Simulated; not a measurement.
**CH₅NOSi: geometry relaxation**

CH₅NOSi, computed with RKS PBE0-D4/def2-TZVP.

Figures and captions count atoms from 1; the log counts them from 0 in places.

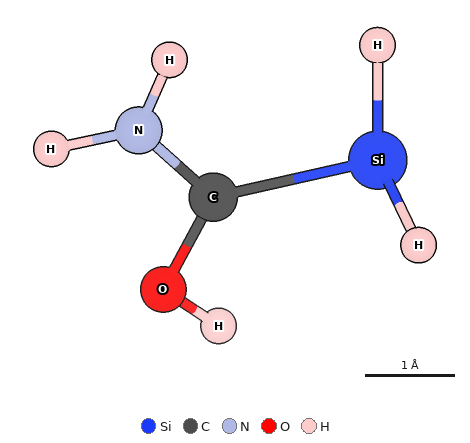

The structure as given in the input (ball-and-stick view, seen at a tilt). Bond lengths as drawn: C–N 1.31 Å, C–O 1.31 Å, C–Si 1.93 Å, H–N 1.00 to 1.01 Å, H–O 0.99 Å and H–Si 1.51 Å.

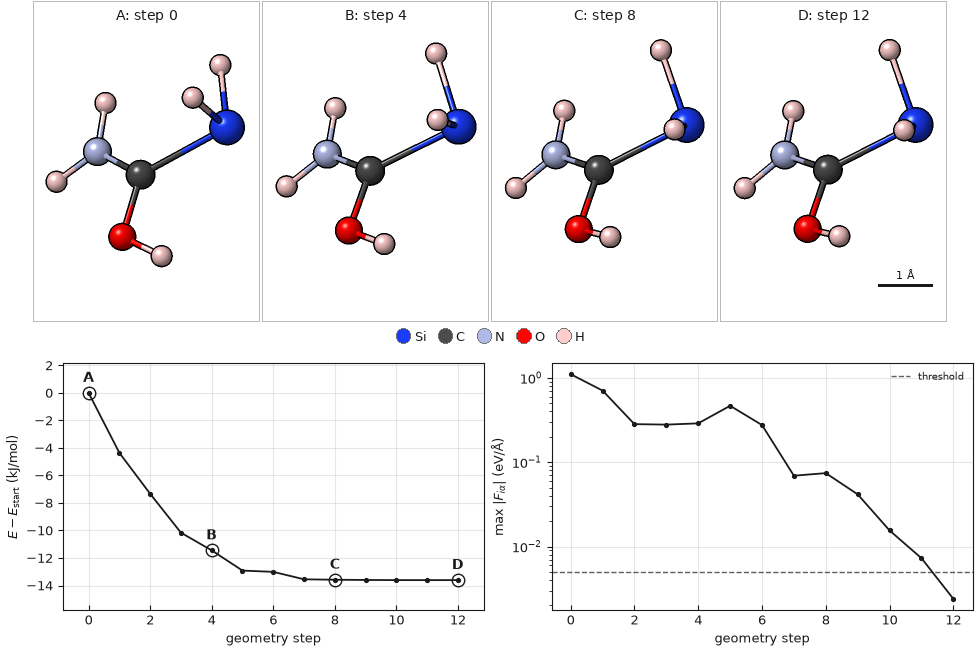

Frames of the relaxation (ball-and-stick view, seen at a tilt) above the curves, on which the letters mark them (the first geometry is step 0 here and step 1 in the log).

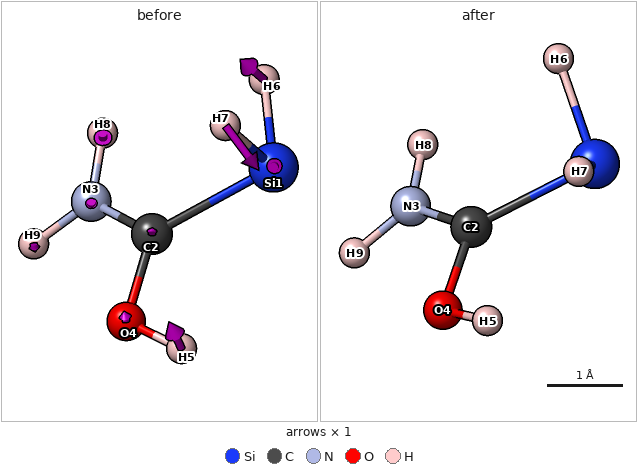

Before (left) and after (right) the relaxation, at one scale (ball-and-stick view, seen at a tilt). The pink arrows give the displacements, at true length. The energy falls by 13.6 kJ/mol in 12 geometry steps. The largest force component goes from 1.1 to 0.0024 eV/Å. The largest move after the best rigid fit is that of H7, 0.76 Å. By element the largest moves are H 0.76 Å, Si 0.25 Å, O 0.17 Å, N 0.15 Å, C 0.12 Å. Among the contacts that change: Si1–C2 1.932 → 1.886 Å, C2–O4 1.307 → 1.330 Å, O4–H5 0.987 → 0.965 Å, C2–N3 1.315 → 1.324 Å. Among the angles that change: N3–C2–O4 113.2° → 111.0°. (Atoms are counted from 1 in the order of the input.)

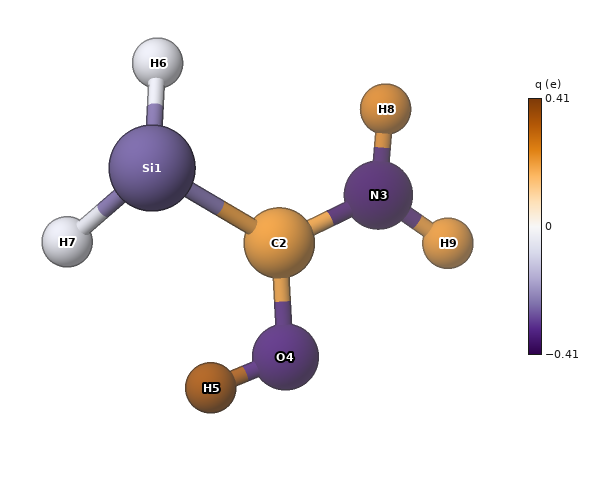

Mulliken charges, as the colour of each atom (ball-and-stick view, seen at a tilt; atoms are numbered from 1 in the order of the input; Mulliken charges depend strongly on the basis). By element: Si −0.26, C +0.22, N −0.39, O −0.35 and H −0.05 to +0.35 e.

The input and output of the run follow.

**Input**
```yaml
crystal:
  periodic: [false, false, false]
  atoms:
    - {symbol: Si, position_ang: [0.354329, -0.873715, -1.101720]}
    - {symbol: C, position_ang: [0.154237, 0.404003, 0.333698]}
    - {symbol: N, position_ang: [0.897175, 1.476995, 0.493143]}
    - {symbol: O, position_ang: [-0.822025, 0.320357, 1.198109]}
    - {symbol: H, position_ang: [-1.455532, -0.379879, 0.911482]}
    - {symbol: H, position_ang: [1.528747, -0.194114, -1.761799]}
    - {symbol: H, position_ang: [1.056938, -1.871908, -0.214744]}
    - {symbol: H, position_ang: [1.705444, 1.602668, -0.089904]}
    - {symbol: H, position_ang: [0.671132, 2.171705, 1.191398]}
basis:
  gaussian: {orbitals: def2-TZVP}
hamiltonian: {xc: pbe0, dispersion: d4}
relax: {f_tol: 0.005, max_steps: 200}
```

Launched with:
```bash
dft run in.yaml --threads 8 --pin off --events-out ev --progress --plain --max-ram 19148MiB
```

**Output**
```
Functional definition: PBE0
  name "PBE0"
  cite "Adamo & Barone, J. Chem. Phys. 110, 6158 (1999) doi:10.1063/1.478522"
  cite "Perdew, Burke & Ernzerhof, Phys. Rev. Lett. 77, 3865 (1996) doi:10.1103/PhysRevLett.77.3865"
  parent pbe
  parameter a = 0.25
  parameter kappa = 0.804
  parameter beta = 0.06672455060314922
  exchange = (1 - a)*pbe_x(kappa = kappa, mu = beta*pi^2/3) + a*exact_x
  correlation = pbe_c(beta = beta)
974 factors; their error is unknown
mean field evaluation 1: about -12519.4629 eV, gradient 5.5e1 eV
mean field evaluation 2: about -12515.2935 eV, gradient 7.1e1 eV
mean field evaluation 4: about -12525.1343 eV, gradient 2.5e0 eV
mean field evaluation 8: about -12525.1942 eV, gradient 3.6e-1 eV
mean field evaluation 16: about -12525.1943 eV, gradient 2.9e-5 eV
mean field -12525.19434188 eV, -460.2924021825 hartree, gradient 2.9e-5 eV, S^2 0.000000; 0 other end points of the search recorded, 0 dependent functions left out
the calculation of the forces begins
reference -12525.19436969 eV, -460.2924032046 hartree; 20, 20 occupied and 140, 140 virtual orbitals, 974 factors
relax step   1: F+E_penalty+E_count = -12525.33893908 eV  Δ(F+E_penalty+E_count) = +0.000e0 eV  max|allowed force component| = 1.107e0 eV/Å  Δτ_max = 0.0000 Å  (29 SCF iters, accepted)
these checks for a lower state are left out or cut short: starts, cluster_reference, orbital_swaps, neighbouring_geometries, increment
974 factors; their error is unknown
mean field -12525.23896581 eV, -460.2940420815 hartree, gradient 9.6e-6 eV, S^2 0.000000; 0 other end points of the search recorded, 0 dependent functions left out
[... from here on the field's lines of each further geometry are left out, up to the last ...]
relax step   2: F+E_penalty+E_count = -12525.38411884 eV  Δ(F+E_penalty+E_count) = -4.518e-2 eV  max|allowed force component| = 7.074e-1 eV/Å  Δτ_max = 0.1052 Å  (32 SCF iters, accepted)
relax step   3: F+E_penalty+E_count = -12525.41495330 eV  Δ(F+E_penalty+E_count) = -3.083e-2 eV  max|allowed force component| = 2.830e-1 eV/Å  Δτ_max = 0.0907 Å  (31 SCF iters, accepted)
relax step   4: F+E_penalty+E_count = -12525.44424077 eV  Δ(F+E_penalty+E_count) = -2.929e-2 eV  max|allowed force component| = 2.793e-1 eV/Å  Δτ_max = 0.2000 Å  (30 SCF iters, accepted)
relax step   5: F+E_penalty+E_count = -12525.45757320 eV  Δ(F+E_penalty+E_count) = -1.333e-2 eV  max|allowed force component| = 2.891e-1 eV/Å  Δτ_max = 0.1530 Å  (31 SCF iters, accepted)
relax step   6: F+E_penalty+E_count = -12525.47279244 eV  Δ(F+E_penalty+E_count) = -1.522e-2 eV  max|allowed force component| = 4.672e-1 eV/Å  Δτ_max = 0.2000 Å  (30 SCF iters, accepted)
relax step   7: F+E_penalty+E_count = -12525.47373540 eV  Δ(F+E_penalty+E_count) = -9.430e-4 eV  max|allowed force component| = 2.761e-1 eV/Å  Δτ_max = 0.0720 Å  (30 SCF iters, accepted)
relax step   8: F+E_penalty+E_count = -12525.47934590 eV  Δ(F+E_penalty+E_count) = -5.610e-3 eV  max|allowed force component| = 6.917e-2 eV/Å  Δτ_max = 0.0303 Å  (31 SCF iters, accepted)
relax step   9: F+E_penalty+E_count = -12525.47968147 eV  Δ(F+E_penalty+E_count) = -3.356e-4 eV  max|allowed force component| = 7.422e-2 eV/Å  Δτ_max = 0.0098 Å  (32 SCF iters, accepted)
relax step  10: F+E_penalty+E_count = -12525.47984143 eV  Δ(F+E_penalty+E_count) = -1.600e-4 eV  max|allowed force component| = 4.159e-2 eV/Å  Δτ_max = 0.0069 Å  (33 SCF iters, accepted)
relax step  11: F+E_penalty+E_count = -12525.47994774 eV  Δ(F+E_penalty+E_count) = -1.063e-4 eV  max|allowed force component| = 1.550e-2 eV/Å  Δτ_max = 0.0126 Å  (31 SCF iters, accepted)
relax step  12: F+E_penalty+E_count = -12525.47996136 eV  Δ(F+E_penalty+E_count) = -1.362e-5 eV  max|allowed force component| = 7.268e-3 eV/Å  Δτ_max = 0.0044 Å  (33 SCF iters, accepted)
the calculation of the forces begins
reference -12525.33509848 eV, -460.2975748921 hartree; 20, 20 occupied and 140, 140 virtual orbitals, 974 factors
relax step  13: F+E_penalty+E_count = -12525.47997112 eV  Δ(F+E_penalty+E_count) = -9.759e-6 eV  max|allowed force component| = 2.395e-3 eV/Å  Δτ_max = 0.0041 Å  (33 SCF iters, accepted)
974 factors; their error is unknown
mean field -12525.33507119 eV, -460.2975738894 hartree, gradient 2.4e-5 eV, S^2 0.000000; 1 other end points of the search recorded, 0 dependent functions left out
the calculation of the forces begins
reference -12525.33509848 eV, -460.2975748921 hartree; 20, 20 occupied and 140, 140 virtual orbitals, 974 factors
Total energy: -12525.47999840 eV, -460.3028998661 hartree
Atom 0 at     0.397413    -0.672990    -1.240871 Å, force     0.001235    -0.000464     0.001877 eV/Å
Atom 1 at     0.243435     0.443008     0.272173 Å, force     0.001365     0.002278     0.000354 eV/Å
Atom 2 at     0.838337     1.612959     0.446428 Å, force    -0.000031    -0.002060     0.001388 eV/Å
Atom 3 at    -0.670589     0.226978     1.214455 Å, force    -0.001461     0.000978    -0.002395 eV/Å
Atom 4 at    -1.048946    -0.648643     1.068527 Å, force    -0.000632    -0.000356     0.000413 eV/Å
Atom 5 at     1.891593    -0.512401    -1.394536 Å, force    -0.000464     0.000310    -0.000746 eV/Å
Atom 6 at     0.327605    -1.932476    -0.399735 Å, force    -0.000001    -0.001731    -0.000236 eV/Å
Atom 7 at     1.562856     1.898584    -0.186392 Å, force    -0.002260     0.001808    -0.001209 eV/Å
Atom 8 at     0.548741     2.241092     1.179613 Å, force     0.002248    -0.000763     0.000554 eV/Å
Dipole moment:     0.045249     0.607148     0.579833 e Å
```

**Trajectory as extended XYZ (Å, eV, eV/Å), 13 frames, from step=1 to step=13**
```
9
Properties=species:S:1:pos:R:3:forces:R:3 step=1 energy=-12525.33894
Si    0.3543   -0.8737   -1.1017   -0.4986   0.1428  -0.0092
C     0.1542    0.4040    0.3337    0.7565  -0.4556  -0.8969
N     0.8972    1.4770    0.4931   -0.1180   0.1898   0.1807
O    -0.8220    0.3204    1.1981   -1.1069  -0.4706   0.3291
H    -1.4555   -0.3799    0.9115    0.7802   0.5180   0.2013
H     1.5287   -0.1941   -1.7618    0.1934   0.0618   0.1287
H     1.0569   -1.8719   -0.2147    0.0115   0.0000   0.0883
H     1.7054    1.6027   -0.0899   -0.0034  -0.0656   0.0343
H     0.6711    2.1717    1.1914   -0.0148   0.0794  -0.0561
9
Properties=species:S:1:pos:R:3:forces:R:3 step=2 energy=-12525.38412
Si    0.3049   -0.8515   -1.1344    0.1358   0.2618   0.1157
C     0.1841    0.3894    0.3296    0.0398  -0.0411  -0.7074
N     0.8968    1.4867    0.4775    0.0132   0.0724   0.1670
O    -0.8121    0.3155    1.1842   -0.5263  -0.3591   0.3739
H    -1.3754   -0.4436    0.9354    0.3469   0.3818   0.1064
H     1.5539   -0.1792   -1.6831    0.0496  -0.1050  -0.0059
H     0.9696   -1.8597   -0.2250   -0.0117  -0.1464   0.0163
H     1.7383    1.5923   -0.0630   -0.1056   0.0135  -0.0099
H     0.6302    2.2062    1.1384    0.0583  -0.0780  -0.0562
9
Properties=species:S:1:pos:R:3:forces:R:3 step=3 energy=-12525.41495
Si    0.3045   -0.8254   -1.1564    0.2830   0.2439   0.0622
C     0.1760    0.4104    0.3063    0.0704  -0.2085  -0.2383
N     0.8856    1.5075    0.4730   -0.0209   0.0925   0.0596
O    -0.7917    0.2987    1.2012   -0.2284  -0.1715   0.0727
H    -1.3401   -0.4660    0.9559    0.1830   0.2199   0.0837
H     1.6225   -0.2270   -1.6479   -0.1158  -0.0822   0.0206
H     0.8942   -1.8852   -0.2429   -0.1146  -0.0247   0.0113
H     1.7106    1.6356   -0.0883   -0.1092   0.0266   0.0148
H     0.6288    2.2074    1.1588    0.0526  -0.0961  -0.0868
9
Properties=species:S:1:pos:R:3:forces:R:3 step=4 energy=-12525.44424
Si    0.3323   -0.7729   -1.2027    0.2571   0.1034   0.2630
C     0.2092    0.4117    0.2950   -0.1176  -0.0514  -0.2606
N     0.8622    1.5449    0.4605    0.2793   0.0115  -0.1579
O    -0.7273    0.2638    1.2223   -0.1591  -0.0786   0.0646
H    -1.2771   -0.4945    0.9843    0.1108  -0.0237   0.0682
H     1.7414   -0.3160   -1.5679   -0.1308  -0.0492   0.0105
H     0.7009   -1.9265   -0.2732   -0.1005   0.0763  -0.1121
H     1.6386    1.7508   -0.1483   -0.1183  -0.0259   0.1421
H     0.6103    2.1948    1.1895   -0.0209   0.0376  -0.0178
9
Properties=species:S:1:pos:R:3:forces:R:3 step=5 energy=-12525.45757
Si    0.3556   -0.7350   -1.2206    0.2689  -0.0521   0.2891
C     0.2201    0.4259    0.2821   -0.1234  -0.1551  -0.0083
N     0.8513    1.5729    0.4520    0.2198   0.0245  -0.1591
O    -0.6982    0.2463    1.2298   -0.0401   0.0145  -0.1029
H    -1.2073   -0.5464    1.0187    0.0894  -0.0288   0.0388
H     1.8109   -0.3649   -1.5183   -0.2358  -0.0970   0.0583
H     0.5556   -1.9593   -0.3079   -0.0441   0.2874  -0.2275
H     1.6189    1.8024   -0.1592   -0.1336  -0.0142   0.1304
H     0.5837    2.2141    1.1830   -0.0010   0.0208  -0.0189
9
Properties=species:S:1:pos:R:3:forces:R:3 step=6 energy=-12525.47279
Si    0.3767   -0.6805   -1.2409    0.1158  -0.0569   0.0694
C     0.2399    0.4271    0.2766    0.1618   0.4672  -0.0124
N     0.8420    1.6025    0.4423   -0.1062  -0.1511   0.0805
O    -0.6759    0.2318    1.2199   -0.0194  -0.0414  -0.0131
H    -1.0704   -0.6357    1.0723   -0.0481  -0.0262   0.0158
H     1.8660   -0.4753   -1.4246   -0.0494  -0.0095  -0.0215
H     0.3738   -1.9342   -0.3873   -0.0159  -0.0314  -0.0370
H     1.6105    1.8676   -0.1465   -0.0694  -0.0651  -0.0786
H     0.5279    2.2527    1.1479    0.0307  -0.0855  -0.0030
9
Properties=species:S:1:pos:R:3:forces:R:3 step=7 energy=-12525.47373
Si    0.3945   -0.6794   -1.2268   -0.0908   0.0739   0.0002
C     0.2285    0.4481    0.2850   -0.0374  -0.2761  -0.1601
N     0.8375    1.6058    0.4525    0.1626   0.1301  -0.0985
O    -0.6974    0.2322    1.2118    0.0168  -0.0064   0.0546
H    -1.0657   -0.6447    1.0485   -0.0643   0.0001   0.0587
H     1.8763   -0.4731   -1.4115    0.0603  -0.0054   0.0189
H     0.3721   -1.9389   -0.3850    0.0061   0.0081   0.0266
H     1.5614    1.8556   -0.1978    0.0095   0.0723   0.0813
H     0.5833    2.2507    1.1831   -0.0629   0.0034   0.0183
9
Properties=species:S:1:pos:R:3:forces:R:3 step=8 energy=-12525.47935
Si    0.3915   -0.6741   -1.2367    0.0140  -0.0310  -0.0072
C     0.2358    0.4419    0.2754    0.0320   0.0245   0.0535
N     0.8390    1.6086    0.4468    0.0028  -0.0049  -0.0109
O    -0.6781    0.2281    1.2193    0.0058  -0.0397  -0.0692
H    -1.0633   -0.6444    1.0645    0.0088   0.0534   0.0296
H     1.8829   -0.4949   -1.4033   -0.0112   0.0148  -0.0027
H     0.3543   -1.9363   -0.3966   -0.0181   0.0118   0.0000
H     1.5723    1.8797   -0.1832   -0.0201   0.0004   0.0045
H     0.5561    2.2476    1.1734   -0.0140  -0.0292   0.0025
9
Properties=species:S:1:pos:R:3:forces:R:3 step=9 energy=-12525.47968
Si    0.3956   -0.6765   -1.2395   -0.0098   0.0098   0.0180
C     0.2402    0.4406    0.2737    0.0245  -0.0308  -0.0742
N     0.8405    1.6081    0.4456   -0.0175   0.0044   0.0295
O    -0.6760    0.2292    1.2133   -0.0177   0.0431   0.0623
H    -1.0632   -0.6430    1.0726    0.0174  -0.0082  -0.0325
H     1.8863   -0.4958   -1.4040    0.0045  -0.0072   0.0019
H     0.3454   -1.9339   -0.3945    0.0046  -0.0091  -0.0051
H     1.5702    1.8880   -0.1839   -0.0079  -0.0089  -0.0043
H     0.5516    2.2394    1.1763    0.0021   0.0069   0.0044
9
Properties=species:S:1:pos:R:3:forces:R:3 step=10 energy=-12525.47984
Si    0.3959   -0.6770   -1.2404   -0.0053   0.0143   0.0152
C     0.2416    0.4409    0.2723   -0.0006   0.0394   0.0259
N     0.8387    1.6099    0.4474    0.0271  -0.0167  -0.0416
O    -0.6731    0.2305    1.2152   -0.0120  -0.0268  -0.0091
H    -1.0579   -0.6421    1.0690   -0.0068  -0.0079   0.0040
H     1.8876   -0.5021   -1.4014    0.0028  -0.0035  -0.0001
H     0.3410   -1.9354   -0.3970    0.0009  -0.0028  -0.0001
H     1.5660    1.8909   -0.1845   -0.0018   0.0104   0.0054
H     0.5505    2.2404    1.1791   -0.0042  -0.0065   0.0005
9
Properties=species:S:1:pos:R:3:forces:R:3 step=11 energy=-12525.47995
Si    0.3973   -0.6737   -1.2403   -0.0087  -0.0042   0.0087
C     0.2429    0.4432    0.2723    0.0155   0.0015  -0.0143
N     0.8390    1.6125    0.4466   -0.0034  -0.0050  -0.0011
O    -0.6715    0.2274    1.2141    0.0007  -0.0045  -0.0058
H    -1.0492   -0.6483    1.0665   -0.0053   0.0017   0.0077
H     1.8908   -0.5109   -1.3962    0.0036  -0.0019   0.0020
H     0.3287   -1.9326   -0.3970    0.0031   0.0060  -0.0071
H     1.5630    1.8988   -0.1868   -0.0092  -0.0035   0.0068
H     0.5495    2.2396    1.1805    0.0038   0.0099   0.0031
9
Properties=species:S:1:pos:R:3:forces:R:3 step=12 energy=-12525.47996
Si    0.3967   -0.6737   -1.2403    0.0047  -0.0018   0.0005
C     0.2432    0.4432    0.2724    0.0016  -0.0059  -0.0073
N     0.8389    1.6126    0.4467   -0.0020  -0.0035   0.0004
O    -0.6716    0.2282    1.2140   -0.0014   0.0026   0.0064
H    -1.0508   -0.6470    1.0684   -0.0010  -0.0030  -0.0007
H     1.8905   -0.5119   -1.3952    0.0022   0.0035  -0.0031
H     0.3314   -1.9342   -0.4001   -0.0052   0.0036   0.0024
H     1.5625    1.8989   -0.1870   -0.0008  -0.0004   0.0014
H     0.5498    2.2399    1.1807    0.0018   0.0050   0.0001
9
Properties=species:S:1:pos:R:3:forces:R:3 step=13 energy=-12525.47997
Si    0.3974   -0.6730   -1.2409    0.0012  -0.0005   0.0019
C     0.2434    0.4430    0.2722    0.0014   0.0023   0.0004
N     0.8383    1.6130    0.4464    0.0000  -0.0021   0.0014
O    -0.6706    0.2270    1.2145   -0.0015   0.0010  -0.0024
H    -1.0489   -0.6486    1.0685   -0.0006  -0.0004   0.0004
H     1.8916   -0.5124   -1.3945   -0.0005   0.0003  -0.0007
H     0.3276   -1.9325   -0.3997    0.0000  -0.0017  -0.0002
H     1.5629    1.8986   -0.1864   -0.0023   0.0018  -0.0012
H     0.5487    2.2411    1.1796    0.0022  -0.0008   0.0006
```

**Results in brief**

```json
{"quantity": "outcome", "value": "converged"}
{"quantity": "total energy", "value": "−12525.4800 eV"}
{"quantity": "mean-field energy", "value": "−12525.3351 eV"}
{"quantity": "dispersion energy", "value": "−0.1449 eV"}
{"quantity": "SCF solution under orbital rotations", "value": "stable"}
{"quantity": "largest force (length of the vector) at the end", "value": "0.003 eV/Å"}
{"quantity": "dipole moment", "value": "4.04 D"}
{"quantity": "hardware", "value": "8 threads of AMD EPYC, 31 GiB of memory available, shared host"}
{"quantity": "wall time", "value": "6 s (CPU time 36 s)"}
{"quantity": "peak memory", "value": "0.49 GiB"}
```
